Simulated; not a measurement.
# Relaxation around a Li vacancy in LiTaF₆

A Li vacancy in LiTaF₆, a crystal with space group R3̄: charge state −1, in a supercell of 63 atoms. The atoms were relaxed with PBEsol.

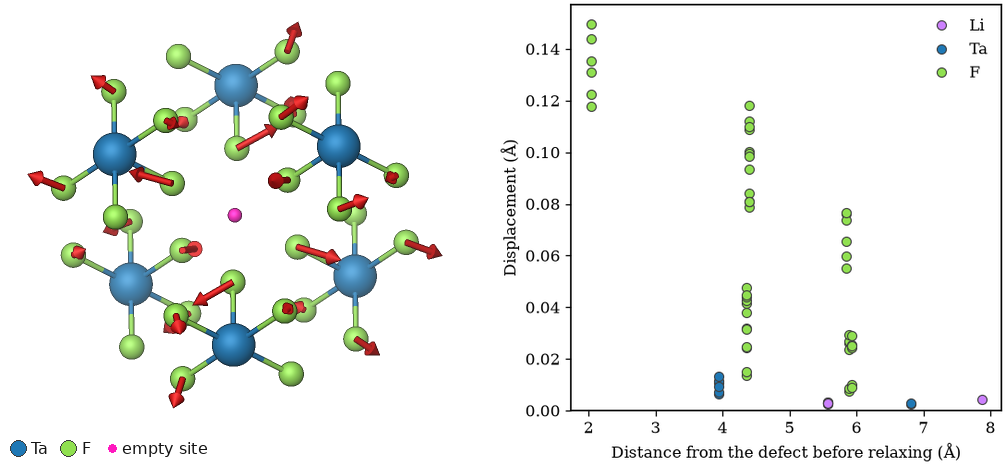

Left: the surroundings of the defect before relaxing, with arrows 10 times as long as the displacements. Right: how far each atom moves.

The nearest neighbours of the empty site are six F. Their distance from it grows from 2.03 to 2.09 Å on average. Most of their motion is sideways. The largest displacement is 0.15 Å; beyond 5.6 Å, half the shortest distance between a defect and its periodic image, no atom moves by more than 0.08 Å.

Cost of the run (relaxation of atoms, PBEsol, Li7Ta8F48, 63 atoms, charge -1, k-mesh 1×1×1, cutoff 420 eV): 32 s of wall time on 4 threads of Arm Neoverse V2, shared host.
